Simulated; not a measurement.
# P3H (singlet): one geometry, many settings at a displaced geometry (v2)

What do other methods and options give for P3H (singlet) at this geometry, and how long do they take?

Method: the settings change from run to run; program: unnamed code, Gaussian basis.

21 further runs of the same task are left out: 8 for a known fault of the program, 4 that didn't finish, 9 set aside as unsound or not needed.

### 1 What is computed

The geometry is a PBE0/def2-TZVP stationary point (not a proven minimum) with its atoms shifted at random (size 0.100 Å).

4 atoms, charge 0, spin multiplicity 1.

Atoms are counted from 1 here; the program's logs count them from 0.

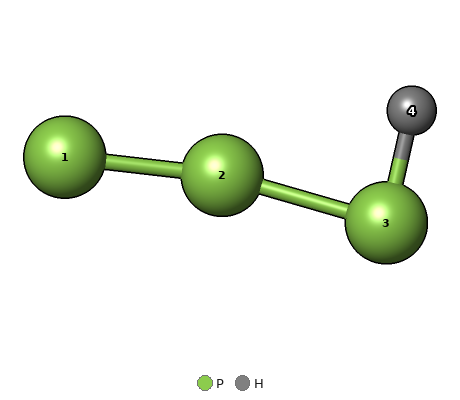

The geometry (phosphorus green, hydrogen grey); atoms are numbered from 1 in the order of the file.

### 2 MP2 on RHF/cc-pVDZ

Input file in.yaml:

```yaml
crystal:
  periodic: [false, false, false]
  atoms:
    - {symbol: P, position_ang: [0.083545, -0.011846, 1.950424]}
    - {symbol: P, position_ang: [-0.081383, 0.095871, 0.071133]}
    - {symbol: P, position_ang: [-0.004714, -0.124512, -1.955621]}
    - {symbol: H, position_ang: [0.078433, 1.244158, -2.026199]}
basis:
  gaussian: {orbitals: cc-pVDZ}
magnetization: {spin_polarized: false}
correlation: {method: mp2, electrons: valence}
output: {forces: true}
```

Started as:

```sh
> dft run in.yaml --threads 1 --pin off --events-out ev --progress --plain --max-ram 2393MiB
```

Standard output:

```text
Functional definition: HF
  name "HF"
  cite "Fock, Z. Phys. 61, 126 (1930) doi:10.1007/BF01340294"
  parent pbe
  exchange = exact_x
  correlation = 0
623 factors; integrals over basis functions are off by at most 1.1e-3 eV
mean field evaluation 1: about -27828.8542 eV, gradient 1.2e1 eV
mean field evaluation 2: about -27828.8898 eV, gradient 1.2e1 eV
mean field evaluation 4: about -27829.6155 eV, gradient 2.7e0 eV
mean field evaluation 8: about -27829.6673 eV, gradient 2.2e-1 eV
mean field -27829.66909654 eV, -1022.7214756706 hartree, gradient 2.2e-6 eV, S^2 0.000000; 0 other end points of the search recorded, 0 dependent functions left out; unrestricted orbitals would lower it
mean field evaluation 16: about -27829.6436 eV, gradient 3.4e0 eV
15 core orbitals not correlated: weight in the atoms' cores, before any rotation towards them, 1.000 or more for the frozen orbitals, at most 0.000 for the correlated occupied ones
reference -27829.66909654 eV, -1022.7214756706 hartree; 8, 8 occupied and 36, 36 virtual orbitals, 623 factors
second order -9.65688638 eV of doubles, -0.00000000 eV of singles
the calculation of the forces begins
Total energy: -27839.32598292 eV, -1023.0763596995 hartree
Atom 0 at     0.083545    -0.011846     1.950424 Å, force     0.043646    -0.058486     1.872592 eV/Å
Atom 1 at    -0.081383     0.095871     0.071133 Å, force     0.036890     0.023651    -1.163618 eV/Å
Atom 2 at    -0.004714    -0.124512    -1.955621 Å, force    -0.154329    -1.420673    -0.535244 eV/Å
Atom 3 at     0.078433     1.244158    -2.026199 Å, force     0.073794     1.455508    -0.173730 eV/Å
Dipole moment:     0.017302     0.129812     0.022424 e Å
```

Wall time 5.5 s (1 thread of Intel Xeon at 2.50GHz, shared host).

### 3 BCCD(T) on RHF/STO-3G

in.yaml, as its differences from that of step 2:

```diff
@@ -8,5 +8,5 @@
 basis:
-  gaussian: {orbitals: cc-pVDZ}
+  gaussian: {orbitals: STO-3G}
 magnetization: {spin_polarized: false}
-correlation: {method: mp2, electrons: valence}
+correlation: {method: bccd_t, electrons: all, diis_vectors: 12}
 output: {forces: true}
```

The command is unchanged.

Standard output, shortened:

```text
Functional definition: HF
  name "HF"
  cite "Fock, Z. Phys. 61, 126 (1930) doi:10.1007/BF01340294"
  parent pbe
[...]
298 factors; integrals over basis functions are off by at most 1.6e-5 eV
[...]
mean field -27515.14372218 eV, -1011.1628813558 hartree, gradient 4.9e-6 eV, S^2 0.000000; 2 other end points of the search recorded, 0 dependent functions left out; unrestricted orbitals would lower it
[...]
reference -27515.14372218 eV, -1011.1628813558 hartree; 23, 23 occupied and 5, 5 virtual orbitals, 298 factors
second order -4.76685438 eV of doubles, -0.00000000 eV of singles
cycle   1  -4.60547981 eV  change    1.6e-1 eV  update   1.5e-1
[...]
cycle  15  -5.04641283 eV  change    1.3e-7 eV  update   1.3e-6
perturbative correction -0.27428543 eV, -0.0100798036 hartree
WARN: the results are in doubt because among natural orbitals full CI differs from the method by -0.104 eV
[...]
Total energy: -27520.46442044 eV, -1011.3584134104 hartree
Atom 0 at     0.083545    -0.011846     1.950424 Å, force     0.054796    -0.073936     0.768029 eV/Å
Atom 1 at    -0.081383     0.095871     0.071133 Å, force    -0.089847    -0.108641     0.005190 eV/Å
Atom 2 at    -0.004714    -0.124512    -1.955621 Å, force    -0.065646    -1.289391    -0.261362 eV/Å
Atom 3 at     0.078433     1.244158    -2.026199 Å, force     0.100697     1.471967    -0.511856 eV/Å
Dipole moment:     0.009345     0.056218     0.172359 e Å
In doubt: among natural orbitals full CI differs from the method by -0.104 eV
```

It took 7.5 s on 1 thread of Intel Xeon at 2.50GHz, shared host.

From the report: correlation -5.3207 eV; largest double amplitude 0.10. Mind the lines of doubt at the end of the log.

### 4 CCSDT(Q) on RHF/STO-3G

in.yaml, as its differences from that of step 3:

```diff
@@ -10,3 +10,4 @@
 magnetization: {spin_polarized: false}
-correlation: {method: bccd_t, electrons: all, diis_vectors: 12}
-output: {forces: true}
+correlation: {method: ccsdt_q, electrons: valence, diis_vectors: 2}
+accuracy: high
+scf: {lower_state_search: light}
```

Launched as before.

Standard output, shortened:

```text
Functional definition: HF
  name "HF"
  cite "Fock, Z. Phys. 61, 126 (1930) doi:10.1007/BF01340294"
  parent pbe
[...]
503 factors; integrals over basis functions are off by at most 7.0e-9 eV
[...]
mean field -27515.14381688 eV, -1011.1628848359 hartree, gradient 4.5e-8 eV, S^2 0.000000; 2 other end points of the search recorded, 0 dependent functions left out; unrestricted orbitals would lower it
15 core orbitals not correlated: weight in the atoms' cores, before any rotation towards them, 0.999 or more for the frozen orbitals, at most 0.000 for the correlated occupied ones
reference -27515.14381688 eV, -1011.1628848359 hartree; 8, 8 occupied and 5, 5 virtual orbitals, 503 factors
second order -4.64751828 eV of doubles, -0.00000000 eV of singles
cycle   1  -4.43946402 eV  change    2.1e-1 eV  update   1.7e-1
[...]
cycle  45  -5.25512256 eV  change   4.9e-10 eV  update   1.4e-9
perturbative correction -0.08004902 eV, -0.0029417474 hartree
Total energy: -27520.47898847 eV, -1011.3589487755 hartree
```

Wall time 3.7 s (1 thread of Intel Xeon at 2.50GHz, shared host).

From the report: correlation -5.3352 eV; T1 0.038; largest double amplitude 0.15.

### 5 CCSD on RHF/STO-3G

in.yaml, as its differences from that of step 4:

```diff
@@ -10,4 +10,5 @@
 magnetization: {spin_polarized: false}
-correlation: {method: ccsdt_q, electrons: valence, diis_vectors: 2}
+hamiltonian: {pseudopotentials: {relativity: scalar}}
+correlation: {method: ccsd, electrons: outside_noble_gas}
 accuracy: high
-scf: {lower_state_search: light}
+output: {forces: true}
```

Launched as before.

Standard output, shortened:

```text
Functional definition: HF
  name "HF"
  cite "Fock, Z. Phys. 61, 126 (1930) doi:10.1007/BF01340294"
  parent pbe
[...]
503 factors; integrals over basis functions are off by at most 4.3e-9 eV
[...]
mean field -27566.51902653 eV, -1013.0508889672 hartree, gradient 4.7e-8 eV, S^2 0.000000; 2 other end points of the search recorded, 0 dependent functions left out; unrestricted orbitals would lower it
15 core orbitals not correlated: weight in the atoms' cores, before any rotation towards them, 0.999 or more for the frozen orbitals, at most 0.000 for the correlated occupied ones
reference -27566.51902653 eV, -1013.0508889672 hartree; 8, 8 occupied and 5, 5 virtual orbitals, 503 factors
second order -4.65215450 eV of doubles, -0.00000000 eV of singles
cycle   1  -4.44165668 eV  change    2.1e-1 eV  update   1.5e-1
[...]
cycle  28  -4.98089163 eV  change  -2.5e-10 eV  update  8.4e-10
WARN: the results are in doubt because among natural orbitals full CI differs from the method by -0.216 eV
[...]
Total energy: -27571.49991816 eV, -1013.2339333584 hartree
Relativity: scalar
Atom 0 at     0.083545    -0.011846     1.950424 Å, force     0.028004    -0.044637     0.438012 eV/Å
Atom 1 at    -0.081383     0.095871     0.071133 Å, force    -0.066302    -0.129440     0.388913 eV/Å
Atom 2 at    -0.004714    -0.124512    -1.955621 Å, force    -0.062826    -1.280754    -0.334156 eV/Å
Atom 3 at     0.078433     1.244158    -2.026199 Å, force     0.101124     1.454831    -0.492769 eV/Å
Dipole moment:     0.008089     0.059889     0.227724 e Å
In doubt: among natural orbitals full CI differs from the method by -0.216 eV
```

Run time: 3.9 s. Hardware: 1 thread of Intel Xeon at 2.50GHz, shared host.

From the report: correlation -4.9809 eV; T1 0.039; largest double amplitude 0.13. The program marks this result as in doubt; its last lines say why.

### 6 BCCD(T) on RHF/cc-pVDZ

in.yaml, as its differences from that of step 5:

```diff
@@ -8,7 +8,4 @@
 basis:
-  gaussian: {orbitals: STO-3G}
+  gaussian: {orbitals: cc-pVDZ}
 magnetization: {spin_polarized: false}
-hamiltonian: {pseudopotentials: {relativity: scalar}}
-correlation: {method: ccsd, electrons: outside_noble_gas}
-accuracy: high
-output: {forces: true}
+correlation: {method: bccd_t, electrons: valence}
```

The command is unchanged.

Standard output, shortened:

```text
Functional definition: HF
  name "HF"
  cite "Fock, Z. Phys. 61, 126 (1930) doi:10.1007/BF01340294"
  parent pbe
[...]
623 factors; integrals over basis functions are off by at most 1.1e-3 eV
[...]
mean field -27829.66909654 eV, -1022.7214756706 hartree, gradient 2.2e-6 eV, S^2 0.000000; 0 other end points of the search recorded, 0 dependent functions left out; unrestricted orbitals would lower it
[...]
15 core orbitals not correlated: weight in the atoms' cores, before any rotation towards them, 1.000 or more for the frozen orbitals, at most 0.000 for the correlated occupied ones
reference -27829.66909654 eV, -1022.7214756706 hartree; 8, 8 occupied and 36, 36 virtual orbitals, 623 factors
second order -9.65688638 eV of doubles, -0.00000000 eV of singles
cycle   1  -9.92123380 eV  change   -2.6e-1 eV  update   1.2e-1
[...]
cycle  13  -10.37355604 eV  change   -3.4e-6 eV  update   8.4e-6
perturbative correction -0.66013792 eV, -0.0242596212 hartree
Total energy: -27840.70279050 eV, -1023.1269564448 hartree
```

It took 6.5 s on 1 thread of Intel Xeon at 2.50GHz, shared host.

From the report: correlation -11.0337 eV; largest double amplitude 0.10.

### 7 CCSD/STO-3G

in.yaml, as its differences from that of step 6:

```diff
@@ -8,4 +8,6 @@
 basis:
-  gaussian: {orbitals: cc-pVDZ}
-magnetization: {spin_polarized: false}
-correlation: {method: bccd_t, electrons: valence}
+  gaussian: {orbitals: STO-3G}
+magnetization: {spin_polarized: true, initial_magnetization: 0}
+hamiltonian: {xc: {name: PBE}}
+correlation: {method: ccsd, electrons: outside_noble_gas}
+scf: {omitted_lower_state_checks: [cluster_reference]}
```

Same command.

Standard output, shortened:

```text
Functional definition: PBE
  name "PBE"
  cite "Perdew, Burke & Ernzerhof, Phys. Rev. Lett. 77, 3865 (1996) doi:10.1103/PhysRevLett.77.3865"
  parent pbe
[...]
298 factors; integrals over basis functions are off by at most 1.6e-5 eV
[...]
mean field -27550.37402691 eV, -1012.4575711746 hartree, gradient 1.9e-7 eV, S^2 0.000000; 3 other end points of the search recorded, 0 dependent functions left out
15 core orbitals not correlated: weight in the atoms' cores, before any rotation towards them, 0.999 or more for the frozen orbitals, at most 0.000 for the correlated occupied ones
reference -27514.46684254 eV, -1011.1380064879 hartree; 8, 8 occupied and 5, 5 virtual orbitals, 298 factors
second order -5.63493105 eV of doubles, -0.28364827 eV of singles
cycle   1  -4.80862659 eV  change     1.1e0 eV  update   1.7e-1
[...]
cycle  14  -5.43447430 eV  change    2.2e-6 eV  update   4.2e-6
WARN: the results are in doubt because among natural orbitals full CI differs from the method by -0.240 eV
Total energy: -27519.90131684 eV, -1011.3377197349 hartree
In doubt: among natural orbitals full CI differs from the method by -0.240 eV
Checks for a lower state left out: cluster_reference
```

Wall time 4.2 s (1 thread of Intel Xeon at 2.50GHz, shared host).

From the report: ⟨S²⟩ of the determinant 0.000 (pure singlet: 0.00); correlation -5.4345 eV; T1 0.018; largest double amplitude 0.11. The orbitals are Kohn-Sham ones, so correlation energy and T1 don't compare with those on Hartree-Fock orbitals. The program marks this result as in doubt; its last lines say why.

### 8 CISD/cc-pVDZ

Input file in.yaml:

```yaml
crystal:
  periodic: [false, false, false]
  atoms:
    - {symbol: P, position_ang: [0.083545, -0.011846, 1.950424]}
    - {symbol: P, position_ang: [-0.081383, 0.095871, 0.071133]}
    - {symbol: P, position_ang: [-0.004714, -0.124512, -1.955621]}
    - {symbol: H, position_ang: [0.078433, 1.244158, -2.026199]}
basis:
  gaussian: {orbitals: cc-pVDZ}
correlation: {active_space: {ras: {orbitals: [8, 0, 36], electrons: 16, max_holes: 2, max_particles: 2}, fixed_orbitals: true}}
accuracy: high
output: {forces: true}
```

Launched as before.

Standard output, shortened:

```text
Functional definition: HF
  name "HF"
  cite "Fock, Z. Phys. 61, 126 (1930) doi:10.1007/BF01340294"
  parent pbe
[...]
1221 factors; integrals over basis functions are off by at most 3.9e-9 eV
[...]
mean field -27829.66918308 eV, -1022.7214788510 hartree, gradient 6.3e-8 eV, S^2 0.000000; 0 other end points of the search recorded, 0 dependent functions left out
reference -27829.66918308 eV, -1022.7214788510 hartree; 23, 23 occupied and 36, 36 virtual orbitals, 1221 factors
state -27838.60695969 eV, -1023.0499360829 hartree
[...]
Total energy: -27838.60695969 eV, -1023.0499360829 hartree
Atom 0 at     0.083545    -0.011846     1.950424 Å, force    -0.068023    -0.004439     0.728077 eV/Å
Atom 1 at    -0.081383     0.095871     0.071133 Å, force     0.160888    -0.092877    -0.162971 eV/Å
Atom 2 at    -0.004714    -0.124512    -1.955621 Å, force    -0.159115    -1.246565    -0.311911 eV/Å
Atom 3 at     0.078433     1.244158    -2.026199 Å, force     0.066251     1.343881    -0.253196 eV/Å
Dipole moment:     0.010891     0.124027     0.048131 e Å
```

Wall time 23 s (1 thread of Intel Xeon at 2.50GHz, shared host); peak memory 0.27 GiB.

From the report: 118,801 determinants.

### 9 BCCD on RHF/def2-SVP

in.yaml, as its differences from that of step 8:

```diff
@@ -8,5 +8,5 @@
 basis:
-  gaussian: {orbitals: cc-pVDZ}
-correlation: {active_space: {ras: {orbitals: [8, 0, 36], electrons: 16, max_holes: 2, max_particles: 2}, fixed_orbitals: true}}
-accuracy: high
+  gaussian: {orbitals: def2-SVP}
+magnetization: {spin_polarized: false}
+correlation: {method: bccd, electrons: valence}
 output: {forces: true}
```

Same command.

Standard output, shortened:

```text
Functional definition: HF
  name "HF"
  cite "Fock, Z. Phys. 61, 126 (1930) doi:10.1007/BF01340294"
  parent pbe
[...]
530 factors; integrals over basis functions are off by at most 1.4e-3 eV
[...]
mean field -27820.68949064 eV, -1022.3914812403 hartree, gradient 8.3e-6 eV, S^2 0.000000; 0 other end points of the search recorded, 0 dependent functions left out; unrestricted orbitals would lower it
15 core orbitals not correlated: weight in the atoms' cores, before any rotation towards them, 1.000 or more for the frozen orbitals, at most 0.000 for the correlated occupied ones
reference -27820.68949064 eV, -1022.3914812403 hartree; 8, 8 occupied and 36, 36 virtual orbitals, 530 factors
second order -9.51504083 eV of doubles, -0.00000000 eV of singles
cycle   1  -9.79609897 eV  change   -2.8e-1 eV  update   1.2e-1
[...]
cycle  16  -10.25250927 eV  change    2.4e-6 eV  update   1.6e-6
[...]
Total energy: -27830.94199990 eV, -1022.7682540064 hartree
Atom 0 at     0.083545    -0.011846     1.950424 Å, force    -0.047634    -0.019176     0.748005 eV/Å
Atom 1 at    -0.081383     0.095871     0.071133 Å, force     0.133735    -0.073784    -0.430454 eV/Å
Atom 2 at    -0.004714    -0.124512    -1.955621 Å, force    -0.148161    -1.170795    -0.096134 eV/Å
Atom 3 at     0.078433     1.244158    -2.026199 Å, force     0.062059     1.263755    -0.221418 eV/Å
Dipole moment:     0.010196     0.125734     0.054563 e Å
```

It took 9.1 s on 1 thread of Intel Xeon at 2.50GHz, shared host.

From the report: correlation -10.2525 eV; largest double amplitude 0.11.

### 10 MP2 on UHF/cc-pVDZ

in.yaml, as its differences from that of step 9:

```diff
@@ -8,5 +8,4 @@
 basis:
-  gaussian: {orbitals: def2-SVP}
-magnetization: {spin_polarized: false}
-correlation: {method: bccd, electrons: valence}
-output: {forces: true}
+  gaussian: {orbitals: cc-pVDZ}
+magnetization: {spin_polarized: true, initial_magnetization: 0}
+correlation: {method: mp2, electrons: valence}
```

Same command.

Standard output, shortened:

```text
Functional definition: HF
  name "HF"
  cite "Fock, Z. Phys. 61, 126 (1930) doi:10.1007/BF01340294"
  parent pbe
[...]
623 factors; integrals over basis functions are off by at most 1.1e-3 eV
[...]
mean field -27829.78246808 eV, -1022.7256419978 hartree, gradient 9.7e-6 eV, S^2 0.629315; 11 other end points of the search recorded, 0 dependent functions left out
15 core orbitals not correlated: weight in the atoms' cores, before any rotation towards them, 1.000 or more for the frozen orbitals, at most 0.000 for the correlated occupied ones
reference -27829.78246808 eV, -1022.7256419978 hartree; 8, 8 occupied and 36, 36 virtual orbitals, 623 factors
second order -8.84875685 eV of doubles, -0.00000000 eV of singles
Total energy: -27838.63122493 eV, -1023.0508278141 hartree
```

Wall time 19 s (1 thread of Intel Xeon at 2.50GHz, shared host).

From the report: ⟨S²⟩ of the determinant 0.629 (pure singlet: 0.00). The determinant is far from a pure spin state, so its energy mixes those of several spin states (harmless only where they are near-degenerate, as at dissociation).

### 11 The runs in one table

 † marks a result that the program doubts.

```
                                level         correlated  functions  energy (eV)   time
                   MP2 on RHF/cc-pVDZ            valence         59  -27839.3260  5.5 s
              BCCD(T) on RHF/STO-3G †                all         28  -27520.4644  7.5 s
               CCSDT(Q) on RHF/STO-3G            valence         28  -27520.4790  3.7 s
CCSD on RHF/STO-3G (relativity set) †  outside noble gas         28  -27571.4999  3.9 s
               BCCD(T) on RHF/cc-pVDZ            valence         59  -27840.7028  6.5 s
      CCSD/STO-3G (on PBE orbitals) †  outside noble gas         28  -27519.9013  4.2 s
                         CISD/cc-pVDZ  outside noble gas         59  -27838.6070   23 s
                 BCCD on RHF/def2-SVP            valence         59  -27830.9420  9.1 s
                   MP2 on UHF/cc-pVDZ            valence         59  -27838.6312   19 s
```

### 12 What came out

| quantity | value |
| --- | --- |
| runs | 9 |
| quickest | CCSDT(Q) on RHF/STO-3G, 3.7 s |
| slowest | CISD/cc-pVDZ, 23 s |

Total energies in different bases, with other cores or another treatment of relativity can't be set against each other. CISD/cc-pVDZ took 6 times as long as CCSDT(Q) on RHF/STO-3G; the jobs differ in more than the method.
